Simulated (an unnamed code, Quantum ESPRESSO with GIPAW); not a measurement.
## 19F and 25Mg NMR of MgF2, calculated

Aim: the magnetic shielding tensor of every site in MgF2 and the field gradients at its nuclei.

Calculated with Quantum ESPRESSO with GIPAW 8.0dev (patched build); DFT, PBEsol, plane-wave PAW (pslibrary 1.0.0 recipes), scalar-relativistic, GIPAW; a patched development version of the program.

## Step 1: Starting point

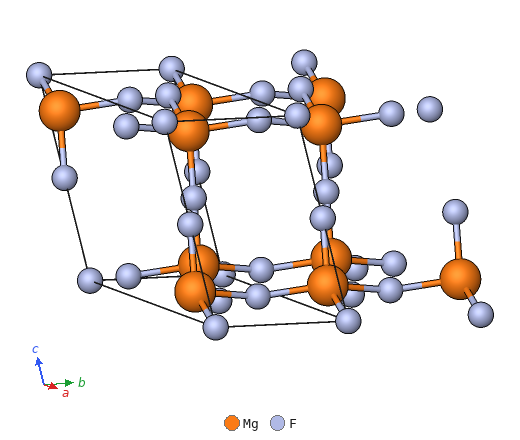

The starting structure, seen slightly off an axis (magnesium orange, fluorine light blue). 1×2×1 cells are drawn. This picture shows the conventional cell, with its axes. Bonds to atoms that aren't drawn are left out. Some periodic images of atoms are drawn too.

The cell is a computed entry of the Materials Project; it need not be the form that is stable at ambient conditions.

This structure had its atoms relaxed beforehand (DFT, PBEsol, plane-wave PAW (pslibrary 1.0.0 recipes), Quantum ESPRESSO with GIPAW), starting from the database entry, since shieldings follow bond lengths closely.

## Step 2: Ground state

GIPAW is a response on top of the ground state, so the wavefunctions come first. Their errors pass straight into the induced current, hence the tight threshold. No empty states are asked for: the response is solved without them. The mesh has a spacing of 0.40 Å⁻¹ at most. The PAW files were made with ld1.x from the pslibrary 1.0.0 recipes, with GIPAW reconstruction switched on (the recipe of F slightly mended, as the packaged one fails to give a sound file).

scf.in

```
&control
  calculation = 'scf'
  prefix = 'x'
  outdir = './tmp/'
  pseudo_dir = './'
/
&system
  ibrav = 0
  nat = 6
  ntyp = 2
  ecutwfc = 65
  ecutrho = 390
  nbnd = 24
/
&electrons
  conv_thr = 1.0d-10
  mixing_beta = 0.7
  electron_maxstep = 100
/
ATOMIC_SPECIES
  Mg 24.305 Mg.pbesol-spnl-kjpaw_psl.1.0.0-gipaw.UPF
  F 18.998 F.pbesol-n-kjpaw_psl.1.0.0-gipaw.UPF
CELL_PARAMETERS angstrom
  5.22932400 -1.96944400 0.00000000
  5.22932400 1.96944400 0.00000000
  -4.24342900 0.00000000 5.26690200
ATOMIC_POSITIONS crystal
  Mg 0.10223753 0.10223753 0.84948699
  Mg 0.89776247 0.89776247 0.15051301
  F 0.00000000 0.00000000 0.00000000
  F 0.34713676 0.34713676 0.10048968
  F 0.00000000 0.00000000 0.50000000
  F 0.65286324 0.65286324 0.89951032
K_POINTS automatic
  5 5 3 0 0 0
```

Command:

```bash
> mpirun -np 4 pw.x -nk 4 -in scf.in > scf.out
```

The program printed:

```text
using ibrav=0 with symmetry is DISCOURAGED, use correct ibrav instead

     bravais-lattice index     =            0
     lattice parameter (alat)  =      10.5596  a.u.
     unit-cell volume          =     732.1010 (a.u.)^3
     number of atoms/cell      =            6
     number of atomic types    =            2
     number of electrons       =        48.00
     number of Kohn-Sham states=           24
     kinetic-energy cutoff     =      65.0000  Ry
     charge density cutoff     =     390.0000  Ry
     scf convergence threshold =      1.0E-10
     mixing beta               =       0.7000
     number of iterations used =            8  plain     mixing
     Exchange-correlation= SLA-PW-PSX-PSC
                           (   1   4  10   8   0   0   0)
[...]
Mg               10.00    24.30500     Mg( 1.00)
     F                 7.00    18.99800     F ( 1.00)

      4 Sym. Ops., with inversion, found
[...]
number of k points=    24
[...]
Dense  grid:    95273 G-vectors     FFT dimensions: (  72,  72,  81)

     Smooth grid:    51805 G-vectors     FFT dimensions: (  60,  60,  72)

     Check: negative core charge=   -0.000013

     Initial potential from superposition of free atoms

     starting charge      47.9982, renormalised to      48.0000
     Starting wfcs are   26 randomized atomic wfcs

     Self-consistent Calculation

     iteration #  1     ecut=    65.00 Ry     beta= 0.70
     Davidson diagonalization with overlap
     ethr =  1.00E-02,  avg # of iterations =  2.0

     total energy              =    -516.56300049 Ry
     estimated scf accuracy    <       0.86094031 Ry

     iteration #  2     ecut=    65.00 Ry     beta= 0.70
     Davidson diagonalization with overlap
     ethr =  1.79E-03,  avg # of iterations =  4.0

     total energy              =    -516.82123251 Ry
     estimated scf accuracy    <       0.83941992 Ry

     iteration #  3     ecut=    65.00 Ry     beta= 0.70
     Davidson diagonalization with overlap
     ethr =  1.75E-03,  avg # of iterations =  2.0

     total energy              =    -516.97525241 Ry
     estimated scf accuracy    <       0.00542116 Ry

[...]
total energy              =    -516.97964264 Ry
[...]
iteration # 10     ecut=    65.00 Ry     beta= 0.70
     Davidson diagonalization with overlap
     ethr =  1.19E-11,  avg # of iterations =  4.2

     total energy              =    -516.97964264 Ry
     estimated scf accuracy    <          1.3E-09 Ry

     iteration # 11     ecut=    65.00 Ry     beta= 0.70
     Davidson diagonalization with overlap
     ethr =  2.61E-12,  avg # of iterations =  2.1

     End of self-consistent calculation
     [one-electron energies left out]

!    total energy              =    -516.97964264 Ry
     total all-electron energy =     -1597.260444 Ry
     estimated scf accuracy    <          2.9E-11 Ry

     The total energy is the sum of the following terms:
     one-electron contribution =    -453.29356815 Ry
     hartree contribution      =     237.04752350 Ry
     xc contribution           =     -72.74378882 Ry
     ewald contribution        =    -156.42135101 Ry
     one-center paw contrib.   =     -71.56845816 Ry

     convergence has been achieved in  11 iterations
[...]
JOB DONE.
```

Elapsed: 27 s, on 4 MPI ranks of Arm Neoverse V2, shared host; peak memory 0.66 GiB; 1.8 min of CPU time.

It converged in 11 cycles to an estimated accuracy of 3e-11 Ry, on 24 irreducible k-points.

## Step 3: Magnetic response

A uniform field breaks periodicity, so gipaw.x applies it as a wave of small q and takes the limit. It solves for the first-order states, builds the induced current and gets the field at each nucleus by Biot–Savart; the PAW spheres add what the smooth waves miss near the nuclei. pawproj makes the reconstruction use the PAW data sets' own projectors.

nmr.in

```
&inputgipaw
  job = 'nmr'
  prefix = 'x'
  tmp_dir = './tmp/'
  restart_mode = 'from_scratch'
  verbosity = 'low'
  q_gipaw = 0.01
  spline_ps = .true.
  conv_threshold = 1.0d-11
  use_nmr_macroscopic_shape = .false.
  pawproj(1) = .true.
  pawproj(2) = .true.
/
```

Command:

```bash
> mpirun -np 4 gipaw.x -in nmr.in > nmr.out
```

The program printed:

```text
[banner, memory and clock lines left out]
[a note of our patched build left out]

     Parallelizing q-star over 1 images

     IMPORTANT: XC functional enforced from input :
     Exchange-correlation= PBESOL
                           (   1   4  10   8   0   0   0)
     Any further DFT definition will be discarded
     Please, verify this is what you really want

     Check: negative core charge=   -0.000013
[...]
alpha_pv=    140.9523 eV

     spline_ps is .false., expect some extrapolation errors

     q-space interpolation up to    78.00 Rydberg

     GIPAW job: nmr
     NMR macroscopic correction: no
[...]
Computing the magnetic susceptibility     isolve=0    ethr=  0.1000E-10
     Starting from scratch
     k-point #    1 of    24      pool #  1    cpu time:       0.5
[...]
End of magnetic susceptibility calculation

     f-sum rule (1st term):
           -35.2770          0.0000         -0.0036
            -0.0000        -35.2747         -0.0000
            -0.0037         -0.0000        -35.2762

     f-sum rule (2nd term):
            -1.7026          0.0000          0.0037
            -0.0000         -1.7049         -0.0000
             0.0037         -0.0000         -1.7034

     f-sum rule (should be   -36.9759):
           -36.9796          0.0000          0.0000
            -0.0000        -36.9796         -0.0000
             0.0000         -0.0000        -36.9796

[... susceptibilities left out ...]
     Contributions to the NMR chemical shifts: -------------------------------

     Macroscopic shape contribution in ppm:                    0.00
             0.0000          0.0000          0.0000
             0.0000          0.0000          0.0000
             0.0000          0.0000          0.0000

     Core contribution in ppm:

     Atom  1  Mg  pos: ( -0.453744  0.000000  0.800689)  core sigma:         412.20
     Atom  2  Mg  pos: (  1.566009 -0.000000  0.141867)  core sigma:         412.20
     Atom  3  F   pos: (  0.000000  0.000000  0.000000)  core sigma:         305.83
     Atom  4  F   pos: (  0.573411  0.000000  0.094717)  core sigma:         305.83
     Atom  5  F   pos: ( -0.379699  0.000000  0.471278)  core sigma:         305.83
     Atom  6  F   pos: (  0.538854 -0.000000  0.847839)  core sigma:         305.83

     Bare contribution in ppm:

     Atom  1  Mg  pos: ( -0.453744  0.000000  0.800689)  bare sigma:          98.63
[...]
Atom  2  Mg  pos: (  1.566009 -0.000000  0.141867)  bare sigma:          98.63
[...]
Atom  3  F   pos: (  0.000000  0.000000  0.000000)  bare sigma:         111.60
[...]
Atom  4  F   pos: (  0.573411  0.000000  0.094717)  bare sigma:         106.01
[...]
Atom  5  F   pos: ( -0.379699  0.000000  0.471278)  bare sigma:         111.89
[...]
Atom  6  F   pos: (  0.538854 -0.000000  0.847839)  bare sigma:         106.01
[...]
Diamagnetic contribution in ppm:

     Atom  1  Mg  pos: ( -0.453744  0.000000  0.800689)  dia sigma:         168.95
[...]
Atom  2  Mg  pos: (  1.566009 -0.000000  0.141867)  dia sigma:         168.95
[...]
Atom  3  F   pos: (  0.000000  0.000000  0.000000)  dia sigma:          43.50
[...]
Atom  4  F   pos: (  0.573411  0.000000  0.094717)  dia sigma:          43.45
[...]
Atom  5  F   pos: ( -0.379699  0.000000  0.471278)  dia sigma:          43.49
[...]
Atom  6  F   pos: (  0.538854 -0.000000  0.847839)  dia sigma:          43.45
[...]
Paramagnetic contribution in ppm:

     Atom  1  Mg  pos: ( -0.453744  0.000000  0.800689)  para sigma:         248.41
[...]
Atom  2  Mg  pos: (  1.566009 -0.000000  0.141867)  para sigma:         248.41
[...]
Atom  3  F   pos: (  0.000000  0.000000  0.000000)  para sigma:         240.54
[...]
Atom  4  F   pos: (  0.573411  0.000000  0.094717)  para sigma:         214.27
[...]
Atom  5  F   pos: ( -0.379699  0.000000  0.471278)  para sigma:         242.11
[...]
Atom  6  F   pos: (  0.538854 -0.000000  0.847839)  para sigma:         214.27
[...]
Paramagnetic US occ-occ contribution in ppm:

     Atom  1  Mg  pos: ( -0.453744  0.000000  0.800689)  para_oo sigma:          -2.19
[...]
Atom  2  Mg  pos: (  1.566009 -0.000000  0.141867)  para_oo sigma:          -2.19
[...]
Atom  3  F   pos: (  0.000000  0.000000  0.000000)  para_oo sigma:          -2.85
[...]
Atom  4  F   pos: (  0.573411  0.000000  0.094717)  para_oo sigma:          -2.67
[...]
Atom  5  F   pos: ( -0.379699  0.000000  0.471278)  para_oo sigma:          -2.84
[...]
Atom  6  F   pos: (  0.538854 -0.000000  0.847839)  para_oo sigma:          -2.67
[...]
Paramagnetic US L_R Q_R contribution in ppm:

     Atom  1  Mg  pos: ( -0.453744  0.000000  0.800689)  para_lq sigma:        -366.74
[...]
Atom  2  Mg  pos: (  1.566009 -0.000000  0.141867)  para_lq sigma:        -366.74
[...]
Atom  3  F   pos: (  0.000000  0.000000  0.000000)  para_lq sigma:        -302.89
[...]
Atom  4  F   pos: (  0.573411  0.000000  0.094717)  para_lq sigma:        -302.06
[...]
Atom  5  F   pos: ( -0.379699  0.000000  0.471278)  para_lq sigma:        -303.11
[...]
Atom  6  F   pos: (  0.538854 -0.000000  0.847839)  para_lq sigma:        -302.06
[...]
Total NMR chemical shifts in ppm: ---------------------------------------
     (adopting the Simpson convention for anisotropy and asymmetry)-----------

     Atom  1  Mg  pos: ( -0.453744  0.000000  0.800689)  Total sigma:         559.25
           563.8562          0.0000        -13.3468
            -0.0000        542.7700          0.0000
           -13.3177          0.0000        571.1316

     Mg      1    anisotropy:     33.09    eta:    0.4943
[...]
Atom  2  Mg  pos: (  1.566009 -0.000000  0.141867)  Total sigma:         559.25
[... its tensor is left out ...]
     Atom  3  F   pos: (  0.000000  0.000000  0.000000)  Total sigma:         395.72
           433.8678         -0.0000        -24.1687
             0.0000        374.6932          0.0000
           -22.5134         -0.0000        378.5991

     F       3    anisotropy:     70.03    eta:    0.0992
[...]
Atom  4  F   pos: (  0.573411  0.000000  0.094717)  Total sigma:         364.83
           353.1323         -0.0000         12.4552
             0.0000        390.4894          0.0000
            12.4477          0.0000        350.8603

     F       4    anisotropy:     38.49    eta:    0.9744
[...]
Atom  5  F   pos: ( -0.379699  0.000000  0.471278)  Total sigma:         397.37
           373.1635         -0.0000        -10.0432
             0.0000        376.5249         -0.0000
           -11.1562         -0.0000        442.4161

     F       5    anisotropy:     69.95    eta:    0.1061
[...]
Atom  6  F   pos: (  0.538854 -0.000000  0.847839)  Total sigma:         364.83
[... its tensor is left out ...]
```

Run time: 11 min. Hardware: 4 MPI ranks; peak memory 0.53 GiB.

The f-sum rule is met to 0.0037 of 37.0 (0.01 %). Converged shieldings require that this miss be small, but a small miss does not prove them.

From the symmetric part of each tensor, with principal values σ11 ≤ σ22 ≤ σ33: σ_iso is their mean, the span is σ33 − σ11 and the skew 3(σ_iso − σ22)/span. (gipaw.x prints an anisotropy in another convention.)

| site | atom no. | atoms in cell | σ_iso (ppm) | span (ppm) | skew |
| --- | --- | --- | --- | --- | --- |
| Mg | 1 | 2 | 559.3 | 38.5 | 0.43 |
| F(1) | 3 | 1 | 395.7 | 72.3 | 0.87 |
| F(2) | 4 | 2 | 364.8 | 51.0 | 0.02 |
| F(3) | 5 | 1 | 397.4 | 72.4 | 0.86 |

The macroscopic shape term is switched off. For a spherical sample the valence susceptibility of this run would add about 5 ppm to every site, a rough estimate, since the susceptibility converges slowly and lacks part of the PAW terms. Differences within the crystal don't depend on it, but shieldings of different compounds can't be compared to better than a few ppm without it.

In this run the largest span is that of F(3) (site symmetry 2/m), with principal values 371.6, 376.5 and 444.0 ppm.

How the isotropic values are made up (ppm). The core part is that of the free atom's core; bare is the current of the smooth valence states; the last two are what the PAW spheres add to the diamagnetic and the paramagnetic current:

| site | core | bare | reconstruction, dia | reconstruction, para |
| --- | --- | --- | --- | --- |
| Mg | 412.2 | 98.6 | 168.9 | -120.5 |
| F(1) | 305.8 | 111.6 | 43.5 | -65.2 |
| F(2) | 305.8 | 106.0 | 43.5 | -90.5 |
| F(3) | 305.8 | 111.9 | 43.5 | -63.8 |

(Continued in part 2 of 2.)

[Banner, clock, file and message-heading lines were taken out of the pw.x and gipaw.x logs.]

[Logs are printed without paths, hosts, clocks, repeated set-up lines and the standing remarks that a program may print on its own settings, such as how far it seeks lower states.]

[Hosts, paths, dates, database ids (printed as entryN), source tags and the programs' standing remarks are cut or masked in the printed files.]

[Where no reference line passes its bar on scatter, no shift is given, so a measured shift of this compound may stand uncompared.]
